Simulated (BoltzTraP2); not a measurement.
# InP: Seebeck coefficient across the gap

InP (space group F4̄3m, No. 216), with a = 5.861 Å. Bands from the unnamed code with r²SCAN, interpolated and summed by BoltzTraP2 with a constant relaxation time.

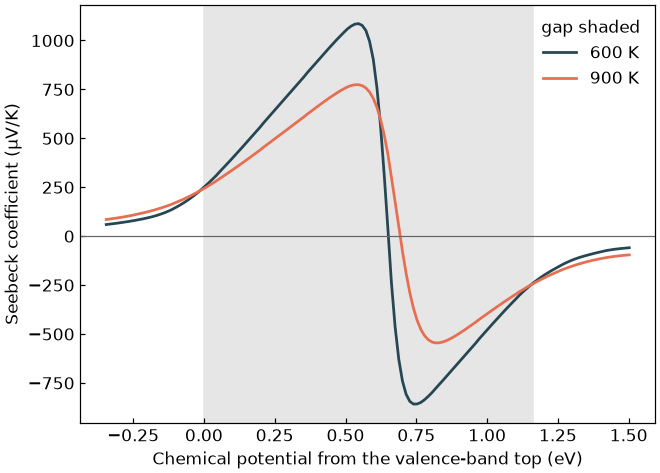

At 600 K S reaches 1086 µV/K on the hole side of the gap and −858 µV/K on the electron side. It passes through zero at 0.65 eV, where the parts of holes and electrons cancel. The rule of Goldsmid and Sharp, E_g ≈ 2e|S|T at the largest |S|, gives 1.30 eV; the gap of these bands is 1.16 eV. The rule is rough where one side conducts better than the other, as here. r²SCAN tends to make gaps too small, and the peaks with them. Spin–orbit coupling is left out; it would split the bands at the edges, which can change the curves for holes most.

Values given without a source come from calculations.

Wall times in the study that this comes from, which may hold more runs than are used here (r2SCAN, InP, 2 atoms, dense mesh 18×18×18), all on 4 threads of Arm Neoverse N1, shared host:

| program | run | k-mesh | cutoff | wall time |
| --- | --- | --- | --- | --- |
| unnamed code | SCF, dense-mesh levels and bands, from a saved state | 10×10×10 | 500 eV | 15 s |
| BoltzTraP2 | BoltzTraP2 interpolation and integration | – | – | 8.7 s |

Each time is that of one step. Some steps read the files of earlier runs, which need not all be listed here.
